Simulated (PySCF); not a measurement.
# H2O (water) at FCI/6-31G

What is the energy change on altering one bond length of H2O (water) at FCI/6-31G? Input form: a Python script.

The calculation is run with PySCF 2.14.0.

8 further runs of the same task are left out: 8 set aside as unsound or not needed.

**What is known from experiment.**

The water molecule has been measured as vapour, isolated in solid neon, and enclosed singly in $\mathrm{C_{60}}$, where the cage alters its properties.

Infrared absorption of solid $\mathrm{H_2O@C_{60}}$ at 5 K puts the bending fundamental $\nu_2$ at $1569.2\ \mathrm{cm^{-1}}$ for ortho and $1571.0\ \mathrm{cm^{-1}}$ for para water, and the symmetric stretch $\nu_1$ at $3573.2$ and $3573.7\ \mathrm{cm^{-1}}$ respectively [2]. The antisymmetric stretch $\nu_3$, an average of two rovibrational lines, is $3659.6\ \mathrm{cm^{-1}}$ [2]. Combination bands lie at $5205.2$ ($\nu_2+\nu_3$), $6716.6$ ($2\nu_2+\nu_3$, 10 K) and $7065.8\ \mathrm{cm^{-1}}$ ($\nu_1+\nu_3$) [2]. The overtones $2\nu_2$, $3105.5\ \mathrm{cm^{-1}}$ at 10 K, and $2\nu_1$, $7027.0\ \mathrm{cm^{-1}}$, are estimates from para lines less their rotational energy [2]. Relative to free water, the cage lowers the bend and its overtone by 1.6% and the other frequencies by about 2.4% [2]. In solid neon at 6.5 K, a water band in the bending region appears at $1595.9\ \mathrm{cm^{-1}}$ [3]. Anharmonicity places the fundamentals of free water below its harmonic wavenumbers, by roughly $180\ \mathrm{cm^{-1}}$ for the stretches and $50\ \mathrm{cm^{-1}}$ for the bend, and the cage shift is additional.

The caged molecule also absorbs at $110\ \mathrm{cm^{-1}}$ through quantised motion of its centre of mass [2]. Fitted ground-state rotational constants, which absorb translation–rotation coupling, are $A=24.15\pm0.17$, $B=15.3\pm0.8$ and $C=8.48\pm0.07\ \mathrm{cm^{-1}}$ [2]. The dipole moment is $0.50\pm0.05$ D from infrared intensities, against $0.51\pm0.05$ D from earlier dielectric measurements [2]. Both are about a quarter of the free-molecule value, a reduction ascribed to the opposing dipole induced in the cage [2].

For $\mathrm{H_2{}^{17}O}$ vapour at 0.1–0.3 Pa, Lamb-dip spectroscopy gives $216698971.73\pm0.02$ MHz for the $1_{11}\leftarrow0_{00}$ line of the $(200)\leftarrow(000)$ overtone, with hyperfine structure removed [4]. This is a single rovibrational line, not the band origin. The $^{17}\mathrm{O}$ quadrupole coupling constants in the excited (200) state are $\chi_{aa}=-8.86\pm0.09$ and $\chi_{bb}=-1.86\pm0.14$ MHz, with $3\sigma$ uncertainties [4].

Electron impact gives an appearance energy of $12.6\pm0.5$ eV for $\mathrm{H_2O^+}$, measured on residual water from a copper carboxylate sample [5]. Emission from excited $\mathrm{H_2O^+}$ in high bending levels begins at $15.8\pm0.3$ eV, compared with an earlier $15.0\pm0.5$ eV [1]; these are not lowest ionisation energies.

Dissociation to $\mathrm{OH}(A\,^2\Sigma^+)$ has an emission threshold of $9.4\pm0.3$ eV, just above the thermochemical minimum, while an earlier measurement gave $9.0\pm0.3$ eV [1]. The two agree within their uncertainties. Balmer-$\alpha$ emission from the hydrogen fragment starts at $17.74\pm0.3$ eV, and emission from $\mathrm{OH^+}(A\,^3\Pi)$ at about $23.0\pm0.3$ eV [1]. The latter exceeds its thermochemical minimum by more than 1 eV, so it is better read as an onset of detectable emission than as a reaction energy.

Sources

[1] "Diagnostics of collisions between electrons and water molecules in near-ultraviolet and visible wavelengths" (2019, arXiv:1909.08878)
[2] "Infrared spectroscopy of endohedral water in C$_{60}$" (2021, arXiv:2102.06389)
[3] "Separate silicate and carbonaceous solids formed from mixed atomic and molecular species diffusing in neon ice" (2020, arXiv:2002.10728)
[4] "Hyperfine-Resolved Near-Infrared Spectra of H217O" (2021, doi:10.1021/acs.jpca.1c05681)
[5] "Electron interaction with copper(II) carboxylate compounds" (2018, doi:10.3762/bjnano.9.38)

This is context; the session makes no direct comparison.

**1. Starting point**

The species is H2O (3 atoms), meant as a singlet with charge 0. As SMILES, `O`. The coordinates come from a PBE0-D4/def2-TZVP relaxation.

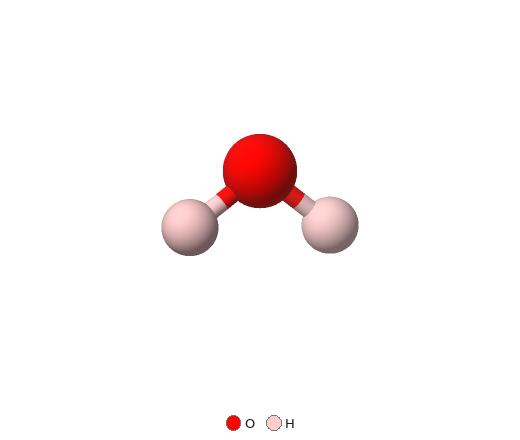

Viewed from a chosen angle; oxygen red, hydrogen pink.

**2. The energy at FCI/6-31G**

Input file calc.py:

```python
from pyscf import gto, mcscf
from pyscf import fci

system = gto.M(
    atom=[
    ('O', (-0.302700, 0.200200, -0.140600)),
    ('H', (0.466500, 0.548400, 0.315300)),
    ('H', (-0.163800, -0.748600, -0.174700)),
],
    verbose=4,
    max_memory=1860,
    basis='6-31g',
)

hf = system.RHF()
hf.conv_tol = 1e-10
hf.kernel()
if not hf.converged:
    hf = hf.newton().run(hf.mo_coeff, hf.mo_occ)

cas = mcscf.CASCI(hf, hf.mo_coeff.shape[-1] - 1, (system.nelec[0] - 1, system.nelec[1] - 1))  # full CI above the frozen core
cas.fcisolver = fci.direct_spin0.FCI(system)  # even spin states alone
cas.kernel()
print('<S^2> = %.4f' % cas.fcisolver.spin_square(cas.ci, cas.ncas, cas.nelecas)[0])
e_tot = cas.e_tot
print('E = %.10f Eh' % e_tot)
```

On the command line:

```
$ OMP_NUM_THREADS=1 python calc.py
```

Output:

```text
PySCF version 2.14.0

[INPUT] num. atoms = 3
[INPUT] num. electrons = 10
[INPUT] charge = 0
[INPUT] spin (= nelec alpha-beta = 2S) = 0
[INPUT] symmetry False subgroup None
[INPUT] Mole.unit = angstrom
[INPUT] Symbol           X                Y                Z      unit          X                Y                Z       unit  Magmom
[INPUT]  1 O     -0.302700000000   0.200200000000  -0.140600000000 AA   -0.572020097906   0.378323170138  -0.265695493114 Bohr   0.0
[INPUT]  2 H      0.466500000000   0.548400000000   0.315300000000 AA    0.881557237110   1.036325806711   0.595830647075 Bohr   0.0
[INPUT]  3 H     -0.163800000000  -0.748600000000  -0.174700000000 AA   -0.309537139204  -1.414648976849  -0.330135153962 Bohr   0.0

nuclear repulsion = 9.17130075880099
number of shells = 9
number of NR pGTOs = 30
number of NR cGTOs = 13
basis = 6-31g
ecp = {}

******** <class 'pyscf.scf.hf.RHF'> ********
method = RHF
initial guess = minao
damping factor = 0
level_shift factor = 0
DIIS = <class 'pyscf.scf.diis.CDIIS'>
diis_start_cycle = 1
diis_space = 8
diis_damp = 0
SCF conv_tol = 1e-10
SCF conv_tol_grad = None
SCF max_cycles = 50
direct_scf = True
direct_scf_tol = 1e-13
Set gradient conv threshold to 1e-05
Initial guess from minao.
init E= -75.8301475633844
  HOMO = -0.474142897858086  LUMO = 0.123307290665638  gap/eV = 16.25745
cycle= 1 E= -75.946107338534  delta_E= -0.116  |g|= 0.419  |ddm|= 1.19
  HOMO = -0.413931813404884  LUMO = 0.208997288651024  gap/eV = 16.95076
cycle= 2 E= -75.9749084471216  delta_E= -0.0288  |g|= 0.227  |ddm|= 0.406
  HOMO = -0.50325147122291  LUMO = 0.197673244569015  gap/eV = 19.07313
cycle= 3 E= -75.9839737361106  delta_E= -0.00907  |g|= 0.0219  |ddm|= 0.142
  HOMO = -0.499481051144575  LUMO = 0.203537640661202  gap/eV = 19.13011
cycle= 4 E= -75.9841424957582  delta_E= -0.000169  |g|= 0.00351  |ddm|= 0.0223
  HOMO = -0.500787718224789  LUMO = 0.203402624125354  gap/eV = 19.16200
cycle= 5 E= -75.9841484795566  delta_E= -5.98e-06  |g|= 0.000529  |ddm|= 0.00504
  HOMO = -0.500992149066174  LUMO = 0.203374218160326  gap/eV = 19.16679
cycle= 6 E= -75.9841486342198  delta_E= -1.55e-07  |g|= 5.07e-05  |ddm|= 0.000921
  HOMO = -0.500991464035039  LUMO = 0.203372654997834  gap/eV = 19.16672
cycle= 7 E= -75.9841486356734  delta_E= -1.45e-09  |g|= 1.18e-05  |ddm|= 9.12e-05
  HOMO = -0.500987741619564  LUMO = 0.203372537932601  gap/eV = 19.16662
cycle= 8 E= -75.9841486357825  delta_E= -1.09e-10  |g|= 1.54e-06  |ddm|= 3.02e-05
  HOMO = -0.500987723497956  LUMO = 0.20337223225059  gap/eV = 19.16661
cycle= 9 E= -75.9841486357841  delta_E= -1.59e-12  |g|= 1.72e-07  |ddm|= 4.11e-06
  HOMO = -0.500987723932824  LUMO = 0.203372222893652  gap/eV = 19.16661
Extra cycle  E= -75.9841486357841  delta_E= -1.42e-14  |g|= 5.19e-08  |ddm|= 1.94e-07
converged SCF energy = -75.9841486357841

******** <class 'pyscf.mcscf.casci.CASCI'> ********
CAS (4e+4e, 12o), ncore = 1, nvir = 0
natorb = False
canonicalization = True
sorting_mo_energy = False
******** <class 'pyscf.fci.direct_spin0.FCISolver'> ********
max. cycles = 100
conv_tol = 1e-10
davidson only = False
linear dependence = 1e-14
level shift = 0.001
max iter space = 12
nroots = 1
pspace_size = 400
spin = None
Density matrix diagonal elements [1.98539543 1.96801174 1.9742026  1.98062229 0.01303113 0.01516397
 0.00617681 0.01816128 0.01259768 0.01106049 0.0105359  0.00504068]
CASCI converged
CASCI E = -76.1202628749418  E(CI) = -23.9845607399979  S^2 = 0.0000000
<S^2> = 0.0000
E = -76.1202628749 Eh
```

Run time: 1.7 s. Hardware: 1 thread of Intel Xeon Platinum 8375C at 2.90GHz (Ice Lake), shared host; peak memory 0.17 GiB.

**3. The distorted shape**

Input file run.py:

```python
from pyscf import gto, mcscf
from pyscf import fci

system = gto.Mole()
system.atom = '''
O     -0.886988     2.529810    -0.188372
H      0.566589     3.187813     0.673154
H     -0.309537    -1.414649    -0.330135
'''
system.basis = '6-31g'
system.max_memory = 1860
system.verbose = 3
system.unit = 'bohr'
system.build()

mf = system.RHF()
mf.conv_tol = 1e-10
mf.kernel()
if not mf.converged:
    mf = mf.newton().run(mf.mo_coeff, mf.mo_occ)

cas = mcscf.CASCI(mf, mf.mo_coeff.shape[-1] - 1, (system.nelec[0] - 1, system.nelec[1] - 1))  # full CI above the frozen core
cas.fcisolver = fci.direct_spin0.FCI(system)  # even spin states alone
cas.kernel()
print('<S^2> = %.4f' % cas.fcisolver.spin_square(cas.ci, cas.ncas, cas.nelecas)[0])
e_final = cas.e_tot
print(f'total energy: {e_final:.8f} hartree')
```

On the command line:

```
$ OMP_NUM_THREADS=1 python run.py
```

Output:

```text
converged SCF energy = -75.7466587233131
CASCI E = -75.9764417198746  E(CI) = -21.8967433100699  S^2 = 0.0000000
<S^2> = 0.0000
total energy: -75.97644172 hartree
```

Wall time 2 s (1 thread of Intel Xeon Platinum 8375C at 2.90GHz (Ice Lake), shared host); peak memory 0.17 GiB.

**4. Outcome**

Level: FCI/6-31G, 1 core orbital frozen.

| quantity | value |
| --- | --- |
| first shape: total energy | -76.12026 Eh |
| first shape: dipole moment (Hartree–Fock density) | 2.62 D |
| first shape: HOMO energy (Hartree–Fock orbitals) | -13.63 eV |
| first shape: LUMO energy (Hartree–Fock orbitals) | 5.53 eV |
| first shape: HOMO–LUMO gap (Hartree–Fock orbitals) | 19.17 eV |
| first shape: correlation energy (1 core orbital frozen) | -136.1 mEh |
| distorted shape: total energy | -75.97644 Eh |
| distorted shape: dipole moment (Hartree–Fock density) | 2.44 D |
| distorted shape: HOMO energy (Hartree–Fock orbitals) | -10.99 eV |
| distorted shape: LUMO energy (Hartree–Fock orbitals) | -1.06 eV |
| distorted shape: HOMO–LUMO gap (Hartree–Fock orbitals) | 9.93 eV |
| distorted shape: correlation energy (1 core orbital frozen) | -229.8 mEh |
| energy change with the O1–H3 bond stretched from 0.960 to 2.111 Å | 3.914 eV |

**Reading.** With the O1–H3 bond stretched from 0.960 to 2.111 Å the energy rises by 3.91 eV (378 kJ/mol). The first shape isn't relaxed at this level, so the change isn't measured from a minimum.
